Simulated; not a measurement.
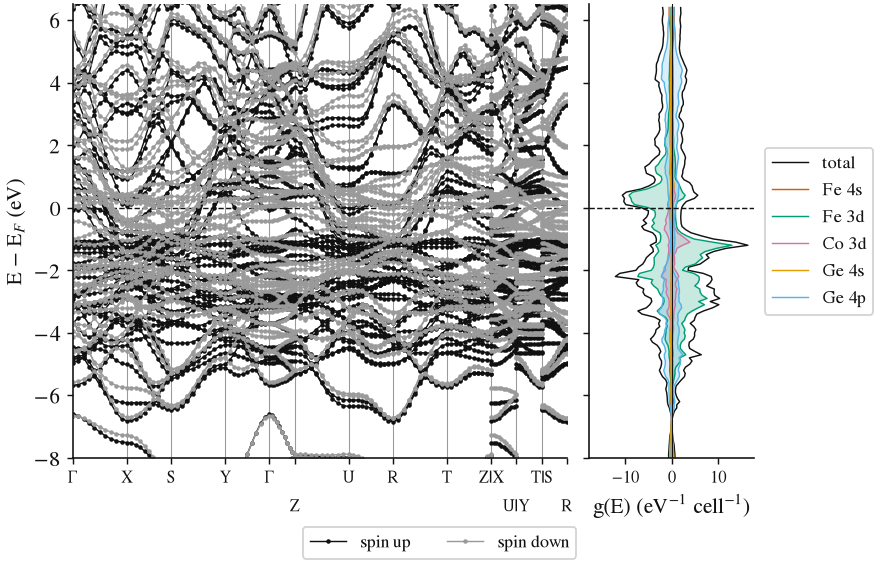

Band structure and density of states. Energies are counted from the Fermi level. The partial curves are projected on Löwdin-orthogonalised atomic shells. Spin-down states are drawn negative.

### Which Bravais lattice do the labels of the path belong to?

A primitive orthorhombic lattice: the path Γ–X–S–Y–Γ–Z–U–R–T–Z|X–U|Y–T|S–R runs through the special points of its Brillouin zone.

The input:

```
crystal:
  lattice:
    - [4.0256030605, 0.0, 0.0]
    - [0.0, 4.9362652901, 0.0]
    - [0.0, 0.0, 8.6581128653]
  atoms:
    - { symbol: Fe, position: [0.0, 0.0, 0.5], spin: 1.82 }
    - { symbol: Fe, position: [0.0, 0.2507487944, 0.2536590413], spin: 1.55 }
    - { symbol: Fe, position: [0.0, 0.7492512056, 0.7463409587], spin: 1.55 }
    - { symbol: Fe, position: [0.0, 0.7492512056, 0.2536590413], spin: 1.55 }
    - { symbol: Fe, position: [0.0, 0.2507487944, 0.7463409587], spin: 1.55 }
    - { symbol: Co, position: [0.0, 0.5, 0.0] }
    - { symbol: Ge, position: [0.0, 0.0, 0.0] }
    - { symbol: Ge, position: [0.0, 0.5, 0.5] }
    - { symbol: Ge, position: [0.5, 0.0, 0.3309144868] }
    - { symbol: Ge, position: [0.5, 0.5, 0.8360918666] }
    - { symbol: Ge, position: [0.5, 0.5, 0.1639081334] }
    - { symbol: Ge, position: [0.5, 0.0, 0.6690855132] }
basis:
  ecutwfc: 420
kpoints:
  mp_grid: { grid: [10, 8, 6] }
  band_path:
    path:
      - [[0.0, 0.0, 0.0], [0.5, 0.0, 0.0], [0.5, 0.5, 0.0], [0.0, 0.5, 0.0], [0.0, 0.0, 0.0], [0.0, 0.0, 0.5], [0.5, 0.0, 0.5], [0.5, 0.5, 0.5], [0.0, 0.5, 0.5], [0.0, 0.0, 0.5]]
      - [[0.5, 0.0, 0.0], [0.5, 0.0, 0.5]]
      - [[0.0, 0.5, 0.0], [0.0, 0.5, 0.5]]
      - [[0.5, 0.5, 0.0], [0.5, 0.5, 0.5]]
    npoints: 10
hamiltonian:
  xc: pbe
scf:
  occupations: { method: gaussian, width: 0.1 }
  n_extra_bands: 30
output:
  forces: true
  stress: true
  eigenvalues: true
  populations: true
  dos: { projected: true, de: 0.02, nscf_kmesh: { grid: [12, 10, 8] } }
  bader: false
  write_density: true
  write_potential: true
  elf: true
  volumetric_format: npy
magnetization:
  spin_polarized: true
checkpoint:
  read: start.run
  write: ck
  compress: false
  write_wavefunctions: false
  write_every: 100000
```

Launched with:
```bash
dft run input.yaml --threads 4 --pin off --max-ram 8192MiB --backend cpu --events-out ev --progress --plain --runs-dir out
```

### Is there a gap at the Fermi level?

A metal: bands cross the Fermi level along this path.

### Which levels at Z lie nearest to the Fermi level?

At Z the nearest levels lie 0.21 eV below and 0.08 eV above the Fermi level.

### What carries the states at the Fermi level?

By projected weight, the states within 0.3 eV of the Fermi level are Fe 3d (70 %), Ge 4p (15 %) and Co 3d (15 %).

### What is the density of states at the Fermi level?

The density of states at the Fermi level isn't well fixed here: it changes fast, and within 0.3 eV it runs from 7 to 15 per eV and cell.

The structure is an invented one, so it need not be a known or stable phase.

Timing: the run behind this (12 atoms in its input, 3 SCF iterations) needed 6.5 min of wall time on 4 threads of Intel Xeon at 2.5 GHz (Skylake/Cascade Lake), with a peak memory of 3.7 GiB. The host was shared with other jobs. The program was a development build.
